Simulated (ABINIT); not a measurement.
Two runs on PbI2 (P-3m1).

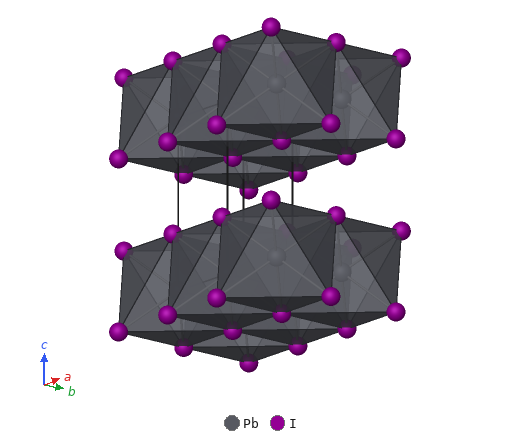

The structure (lead dark grey, iodine purple). 2×1×1 cells are drawn. Some periodic images of atoms are drawn too.

```cif
data_structure
_symmetry_space_group_name_H-M 'P 1'
_symmetry_Int_Tables_number 1
_cell_length_a 4.5550
_cell_length_b 4.5550
_cell_length_c 6.9770
_cell_angle_alpha 90.000
_cell_angle_beta 90.000
_cell_angle_gamma 120.000
_cell_volume 125.36
loop_
_atom_site_label
_atom_site_type_symbol
_atom_site_fract_x
_atom_site_fract_y
_atom_site_fract_z
_atom_site_occupancy
Pb1 Pb 0.00000 0.00000 0.00000 1
I2 I 0.33333 0.66667 0.26500 1
I3 I 0.66667 0.33333 0.73500 1
```

The cell and positions come from the Crystallography Open Database and are kept as given unless a step says otherwise. Spin-orbit coupling is left out unless a run names it.

The first (ABINIT, G0W0 on PBE, norm-conserving files, 3×3×2 mesh, 181 bands, screening to 108.8 eV, Godby-Needs plasmon pole) moved the gap on the mesh from 2.23 eV to 3.02 eV.

What gap does the second give (ABINIT, QSGW on PBE, norm-conserving files, 3×3×2 mesh, 181 bands, screening to 108.8 eV, Godby-Needs plasmon pole, carried to self-consistency)?

3.34 eV, that is +0.32 eV from the first. Updating levels and orbitals weakens the screening, and without vertex terms the gap overshoots.

The 3×3×2 mesh is coarse for this cell, which bears on the long-range parts of exchange and screening.

Where an edge is built on 6p states of lead, bismuth or thallium, scalar-relativistic gaps usually stand too wide, by a few tenths to over one eV.

Wall times in the study that this comes from, which may hold more runs than are used here (ABINIT, PBE, PbI2, 3 atoms, cutoff 34 Ha), all on 8 MPI ranks of AMD EPYC 9R45 (Zen 5), shared host:

| run | k-mesh | bands | screening cutoff | frequencies | runs | wall time |
| --- | --- | --- | --- | --- | --- | --- |
| SCF | 6×6×4 | – | – | – | 1 | 36 s |
| states at fixed density | 3×3×2 | 199 | – | – | 1 | 54 s |
| screening | 3×3×2 | 181 | 4 Ha | plasmon pole | 1 | 26 s |
| G0W0 self-energy | 3×3×2 | 181 | 4 Ha | plasmon pole | 1 | 7.9 s |
| QSGW self-energy, one cycle | 3×3×2 | 181 | 4 Ha | plasmon pole | 5 | 42 to 44 s each |
| screening, one cycle | 3×3×2 | 181 | 4 Ha | plasmon pole | 8 | 14 to 17 s each |

Each time is that of one step. Some steps read the files of earlier runs, which need not all be listed here.

[Paths, hosts, dates, memory and timing lines, banners, echoed tables and standing remarks are left out of the program output.]

[Logs are printed without paths, hosts, clocks, repeated set-up lines and the standing remarks that a program may print on its own settings, such as how far it seeks lower states.]

[Runs of the session that timed out or met a known fault of the program may be left out.]

[Hosts, paths, dates, database ids (printed as entryN), source tags and the programs' standing remarks are cut or masked in the printed files.]

[G0W0 gaps are taken among the corrected bands and points alone; a level outside them can change the order at an edge.]

[Where the unnamed code stands beside ABINIT at settings called matched, ABINIT's density can come from a denser mesh and the files from another edition; pairs whose starting gaps differed by over 0.03 eV were left out, so agreement reads better than it is.]
